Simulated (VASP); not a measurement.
# Band structure of AgBr, by element

AgBr (space group Fm3̄m, No. 225), a = 5.740 Å. An LDA calculation with spin–orbit coupling by VASP (a plane-wave cutoff of 350 eV and 6 × 6 × 6 k-points). The size of the dots shows how much of each state lies on each element, as shares of the weight projected on atoms.

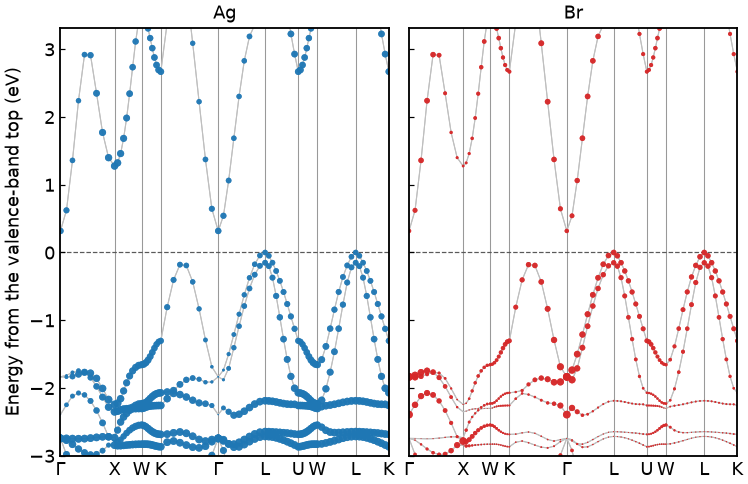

At the valence-band top, at L, 50 % of the weight lies on Ag and 50 % on Br. At the conduction-band bottom, at Γ, 68 % of the weight lies on Ag and 32 % on Br. Along this path the valence-band top lies at L and the conduction-band bottom at Γ. The gap between them is 0.32 eV and indirect; the smallest vertical gap is 2.15 eV, at Γ. LDA as a rule gives too small a gap, so the measured one is probably larger.

Cost of the run (VASP, SCF and bands, LDA, spin-orbit, AgBr, 2 atoms, k-mesh 6×6×6, cutoff 350 eV): 42 s of wall time on 4 MPI ranks of AMD EPYC 7R43 (Zen 3), shared host.
